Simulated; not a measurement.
# P_Zn (+1) in a 72-atom cell of ZnO (P6_3mc), part 2 of 2

Wanted: the geometry of P_Zn at charge +1 in ZnO (P6_3mc), and the states that it brings. We take a cell of 72 host atoms with 1 Zn taken out and 1 P put in.

Plane-wave PAW DFT, r2SCAN; relaxation and single points of a defect supercell at fixed charge in a uniform background.

So far: Set-up; Geometry, r2SCAN.

## 2. Geometry, r2SCAN (continued)

Level of this step: plane-wave PAW DFT, r2SCAN; relaxation of all atoms of a defect supercell at fixed charge in a uniform background; PAW set soft_1.

The steps of the relaxation:

```tsv
step	energy less that of the first step (eV)	largest force component (eV/Å)
1	0.0000	1.3348
2	-0.7594	0.9508
3	-1.5907	1.3079
4	-2.1976	1.0637
5	-2.4554	1.4655
6	-2.8067	0.3201
7	-2.9040	0.1812
8	-2.7895	0.5795
9	-2.9176	0.0449
10	-2.9184	0.0288
11	-2.9185	0.0100
```

Relaxation step 8 was tried and not accepted.

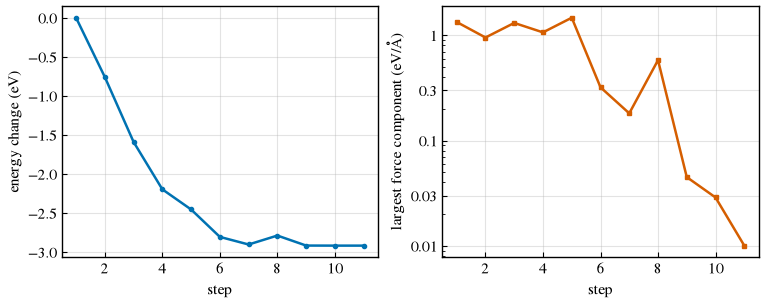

Energy and largest force along the relaxation.

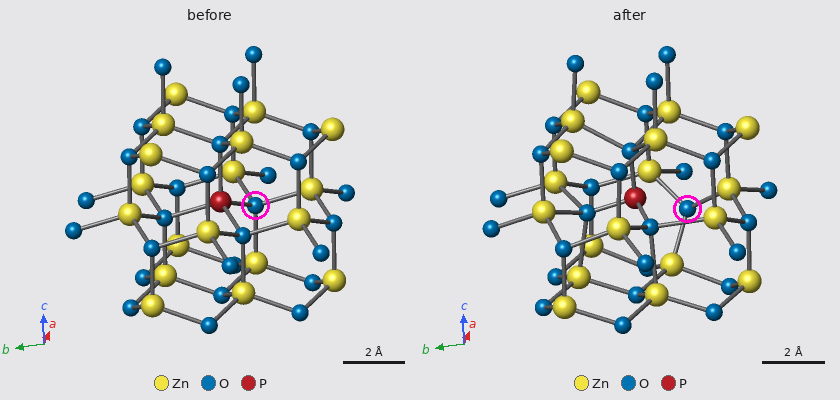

Before and after: the atoms that start within 5 Å of the centre. O35, which moves most, is ringed if it is among them.

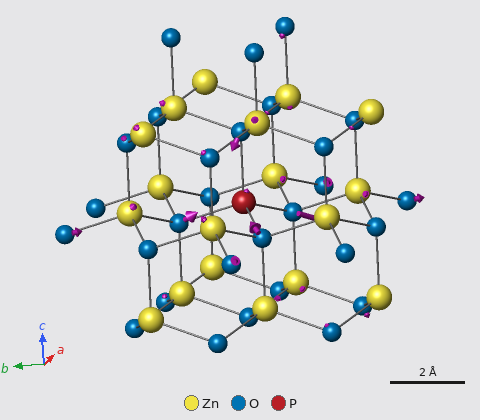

Displacements in the relaxation from the typed sites near the centre, exaggerated, the mean shift taken out; the longest in the cell stands for 1.01 Å.

The atoms that moved most (Å, from the sites as typed, ahead of the random displacement, the mean shift of all atoms taken out):

```tsv
atom	dx	dy	dz	length
O35	0.812	-0.469	-0.380	1.011
O11	0.240	0.242	0.200	0.395
O43	-0.090	-0.328	0.199	0.394
O40	-0.165	0.095	-0.245	0.310
O27	0.130	-0.192	0.018	0.232
O59	0.230	-0.017	0.018	0.232
Zn46	-0.080	-0.065	0.092	0.138
Zn14	0.016	0.101	0.092	0.138
```

The largest force component ends at 0.0100 eV/Å, within the tolerance of 0.02 eV/Å. The energy fell by 2.92 eV, counted from the randomly displaced start.

Neighbours of P38 at the end:

```tsv
atom	distance (Å)
O11	1.647
O43	1.647
O40	1.663
O35	2.974
Zn37	3.059
Zn70	3.248
Zn6	3.249
Zn46	3.255
Zn14	3.256
Zn13	3.261
Zn45	3.262
O36	3.297
Zn62	3.298
Zn30	3.298
Zn9	3.305
Zn41	3.305
```

## 3. Levels and charges at this geometry

The relaxed structure is kept and the sampling changed to a 2×2×2 shifted mesh. This run also reports how far each state near the gap is spread.

The sampling is now a 2×2×2 shifted mesh.

qp1.point/input.yaml reads:

```yaml
crystal:
  checkpoint: "../qp1.relax.run"
  host: checkpoint
total_charge: 1
basis:
  ecutwfc: 500
  xc_grid: 2
hamiltonian:
  xc: r2scan
  pseudopotentials: { kind: paw, paw: { folder: soft_1 } }
kpoints:
  mp_grid: { grid: [2, 2, 2], shift: [0.5, 0.5, 0.5] }
scf:
  occupations: { method: fermi_dirac, width: 0.01 }
  max_iter: 60
output:
  forces: true
  eigenvalues: true
  charged_corrections:
    epsilon: [5.3, 5.3, 5.34]
    static_epsilon: [10.07, 10.07, 10.93]
    defect_position: [0.444444, 0.555556, 0.500209]
  eigenstates: { localisation: true }
  populations: true
  band_densities: [{ bands: [v1, v1] }, { bands: [c1, c1] }]
  write_density: true
  write_potential: true
  volumetric_format: npy
  elf: true
checkpoint:
  read: "../qp1.relax.run"
  write: "../qp1.point.run"
  compress: false
  write_wavefunctions: false
  write_every: 100000
```

Launch:

```sh
> dft run input.yaml --threads 4 --pin off --max-ram 15073MiB --backend cpu --events-out ev --progress --plain --runs-dir out
```

Numbers of over 12 decimals in the logs are rounded to 6 here.

What it wrote:

```text
[...]
crystal.checkpoint: the structure is that of <dir>, a `relax` run, at its step 11: its result, under r2scan at a charge of 1 e; 72 atoms read, 0 with a starting moment; crystal.structure_sha256 for this input is
[...]
Crystal: 72 atoms, lattice volume = 850.248 Å³
Basis set: ecut = 500 eV, 21561 PW (Γ), exchange–correlation on 144×144×160 points (8 copies of the dense FFT grid, shifted against one another)
Bands: 392, of which v1, the nominal top of the filled ones, is band 320 counted from 1 (319 counted from 0)
Symmetry: 1 space group operations
[...]
k-points: 4 of 8 (time reversal used)
[...]
Stability of the state it starts from, as read at its close in the unpolarized treatment: not read negative (Ritz values of 1 − χ₀K, real part plus size of imaginary part, from 1.1 to 1.4, by its mixing steps under no symmetry)
[...]
SCF iter   7: F=-137657.616248 eV  HF=-137657.616248 eV  |F-HF|=3.20e-8  |Δ(HF+E_count)|=   3.22e-8  Δρ=3.58e-6  dr2=9.15e-8  dr2_τ=7.06e-9  ethr=1.56e-11  ⟨swp⟩=12.5  Hψ=13572  notcnv=0
SCF 1 converged in 7 iterations: F = -137657.616248 eV  dr2 = 9.15e-8
[...]
SCF converged after 7 iterations
Free energy (F): -137657.616248 eV
[...]
Internal energy: -137657.616248 eV  (E = F + TS)
E sigma→0 (E₀):  -137657.616248 eV
Fermi energy:    8.266351 eV
[...]
--- Forces (eV/Å), atoms counted from 1 ---
  atom   1  Zn    -0.00862218     0.00136015    -0.00646008
  atom   2  Zn     0.01060891    -0.00468691     0.00474972
  [... 6 atoms left out ...]
  atom   9  Zn    -0.00707802     0.00359257    -0.00095059
  [... 1 atom left out ...]
  atom  11  O      0.06733292    -0.01530788     0.01040368
  [... 23 atoms left out ...]
  atom  35  O      0.02157250    -0.01242910    -0.00216235
  atom  36  O      0.01177611    -0.00929223    -0.00753235
  atom  37  Zn     0.00098945    -0.00140652     0.01118899
  atom  38  P     -0.11067173     0.06462626     0.04083468
  [... 1 atom left out ...]
  atom  40  O      0.03899616    -0.01535685    -0.10243894
  atom  41  Zn    -0.00677741     0.00714462    -0.00253552
  [... 1 atom left out ...]
  atom  43  O      0.04534617    -0.05587132     0.01957456
  [... 2 atoms left out ...]
  atom  46  Zn     0.00194338    -0.00374491     0.00690368
  [... 26 atoms left out ...]
  max |Σ_I F_I| component: 9.37e-3 eV/Å
[...]
F Makov-Payne    = n/a  (the rows are of the electrons' constant alone; dft place-levels tells what screens the charge)
[...]
--- Band table (eV) ---
[...]
[... further k-points left out ...]
--- Löwdin populations: 72 sites ---
  site symbol       q [e]
     0     Zn     10.5141
     1     Zn     10.5192
  [... 6 atoms left out ...]
     8     Zn     10.5255
  [... 1 atom left out ...]
    10      O      6.9762
  [... 23 atoms left out ...]
    34      O      7.2835
    35      O      7.2989
    36     Zn     10.5249
    37      P      3.8033
  [... 1 atom left out ...]
    39      O      6.9919
    40     Zn     10.5255
  [... 1 atom left out ...]
    42      O      6.9764
  [... 2 atoms left out ...]
    45     Zn     10.5246
  [... 26 atoms left out ...]
  spilling = 0.009234 (of n_electrons = 640.000000)
--- Band densities, each state counted as filled ---
  window                                       electrons  max residual (eV)  cut levels
  bands: [v1, v1]                               2.000000             2.1e-9           0
  bands: [c1, c1]                               2.000000             1.5e-4           0
```

Run time: 3.9 min. Hardware: 4 threads of Arm Neoverse V1, shared host; peak memory 7.3 GiB.

In the SCF lines HF is the Harris–Foulkes energy and dr2 the Hartree energy of the density residual, in eV; the loop may stop once dr2 is under the threshold and the program's other checks hold. Hψ counts applications of the Hamiltonian.

Under r2SCAN at a 2×2×2 shifted mesh the largest force component on this structure is 0.11 eV/Å, so it isn't at rest in these settings.

From eigenstates.tsv, first k-point; energies on the run's zero. The participation number counts the atoms that a state is spread over, of 72; bands count from 0.

```tsv
spin	band	energy (eV)	occupation	participation	largest share on	share
both	314	6.534	2.00	49.4	O59	0.05
both	315	6.585	2.00	45.7	O27	0.06
both	316	6.677	2.00	21.2	O35	0.16
both	317	6.726	2.00	45.8	O35	0.06
both	318	6.882	2.00	12.5	O35	0.21
both	319	7.478	2.00	4.9	O35	0.38
both	320	9.579	0.00	69.7	Zn70	0.02
both	321	10.306	0.00	53.8	Zn34	0.04
both	322	10.441	0.00	60.8	Zn29	0.03
both	323	10.745	0.00	58.9	Zn9	0.04
both	324	11.149	0.00	45.1	P38	0.05
```

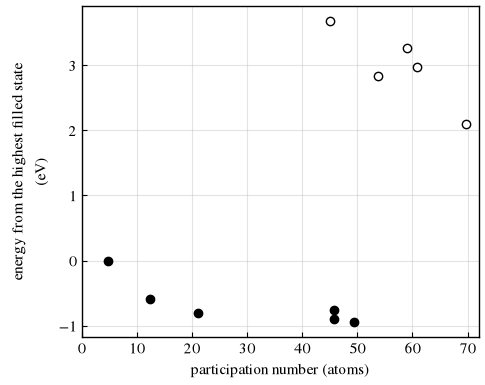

States next to the filling edge at the first k-point: energy against spread. Filled marks are occupied, open marks empty.

Under r2SCAN at the first k-point of a 2×2×2 shifted mesh, the highest filled state is spread over 5 of 72 atoms, and the lowest empty one, 2.10 eV above it, is spread over 70 of 72 atoms.

Valence electrons by atom (Löwdin), nearest atoms first, with the excess over far atoms of the same element, which can also hold differences between inequivalent host sites (the log counts sites from 0):

```tsv
atom	distance from the centre (Å)	electrons	excess
P38	0.10	3.803	-
O43	1.60	6.976	-0.334
O11	1.60	6.976	-0.334
O40	1.75	6.992	-0.318
O35	2.98	7.283	-0.027
Zn37	3.16	10.525	0.008
O36	3.21	7.299	-0.011
Zn41	3.22	10.525	0.009
```

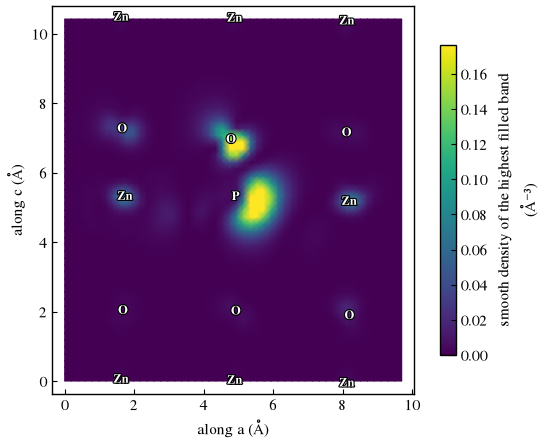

Smooth density of the highest filled band in the ac plane at fractional y = 0.556, through the centre, with atoms of Zn and O and P within 0.45 Å of it.

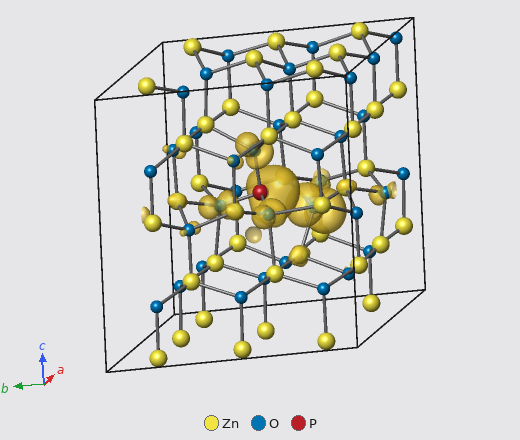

Surface of smooth density of the highest filled band = 0.027 Å⁻³, which holds about 70 % of the integral of its size.

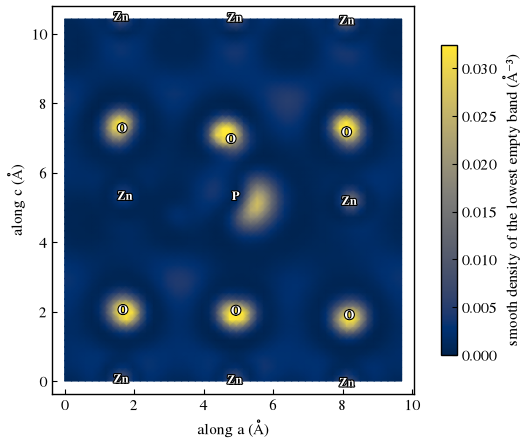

Smooth density of the lowest empty band in the ac plane at fractional y = 0.556, through the centre, with atoms of Zn and O and P within 0.45 Å of it.

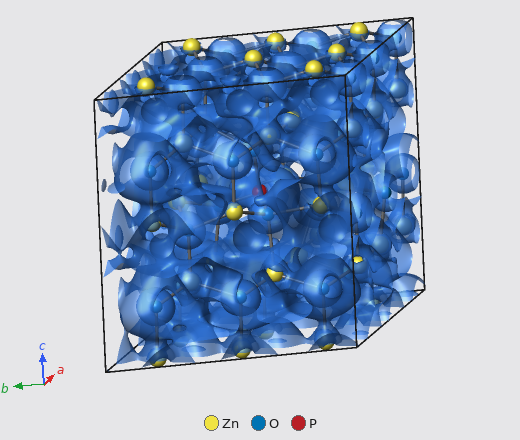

Surface of smooth density of the lowest empty band = 0.002 Å⁻³, which holds about 70 % of the integral of its size.

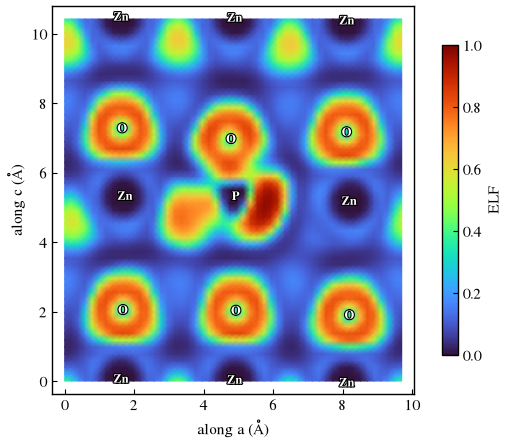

ELF in the ac plane at fractional y = 0.556, through the centre, with atoms of Zn and O and P within 0.45 Å of it. It is the smooth field of the valence electrons, not physical close to the nuclei.

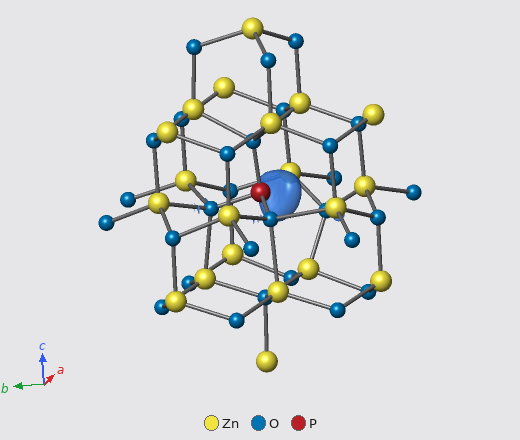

Surface of ELF = 0.85. Atoms within 5.5 Å of the centre are drawn.

From the caveats of place-levels on the r2SCAN run of this state at a 2×2×2 shifted mesh, each cut to its opening words:

- charge +1: it parts from the run at its places by a charge that spreads by about 3.5 Å along one vector (1.5 Å or more is wide), by its potential at epsilon [5.3, 5.3, [...]
- charge +1: the far atoms show a dipole or second moment of the defect's charge, for which the correction takes or leaves out 0.11 eV: further moments aren't read, and the [...]
- charge +1: its displacements don't fall off away from the defect: farther atoms stand 0.048 Å off the host's places

## 4. Outcome

* charge: +1
* total moment: none, the run has no spin polarisation
* energy gained in the first finished relaxation of this state as set up: 2.92 eV, from the randomly displaced start
* largest displacement from the ideal sites: 1.01 Å
* neighbours of P38: O 1.65, O 1.65, O 1.66, O 2.97, Zn 3.06, Zn 3.25, Zn 3.25, Zn 3.26, Zn 3.26, Zn 3.26, Zn 3.26, O 3.30, Zn 3.30, Zn 3.30 Å
* move of P38 off its site: 0.09 Å
* highest filled state at the first k-point: spread over 5 of 72 atoms
* lowest empty state at the first k-point: 2.10 eV above it, spread over 70 of 72 atoms

**Reading.** At charge +1 the cell relaxes by 2.92 eV from its start (a figure that depends in part on that start) in its first finished relaxation; after the last one (r2SCAN) atoms stand up to 1.01 Å from the ideal sites; at the first k-point the highest filled state is spread over 5 of 72 atoms and the lowest empty one lies 2.10 eV above it. place-levels (r2SCAN) holds charge +1 at 0 μB, and puts (+2/+1) at 2.52 eV (no change of the lowest state) and (+1/0) at 1.26 eV (with band filling) (no change of the lowest state) above the valence top, with a gap of 1.23 eV. The energy fell by 2.918 eV from the randomly displaced start; against the sites as typed, O35 ends farthest off, by 1.01 Å, once the mean shift is taken out. Against a neutral run at the same places, place-levels reads the difference in charge as wide (3.45 Å where it is widest against the cell, wide from 1.46 Å); the carrier so read can be that of either run. Limits: r2SCAN makes the gap too small and tends to spread out bound carriers; force components of up to 0.11 eV/Å remain in a run at the final settings.

[Logs are printed without paths, hosts, clocks, repeated set-up lines and the standing remarks that a program may print on its own settings, such as how far it seeks lower states.]

[Hosts, paths, dates, database ids (printed as entryN), source tags and the programs' standing remarks are cut or masked in the printed files.]

[A defect's name tells the site on which it was built; relaxed atoms can leave that site.]

[For some hosts the program warned that the k-mesh of the response run may be too coarse for force constants and the static dielectric constant; such warnings are not shown here.]
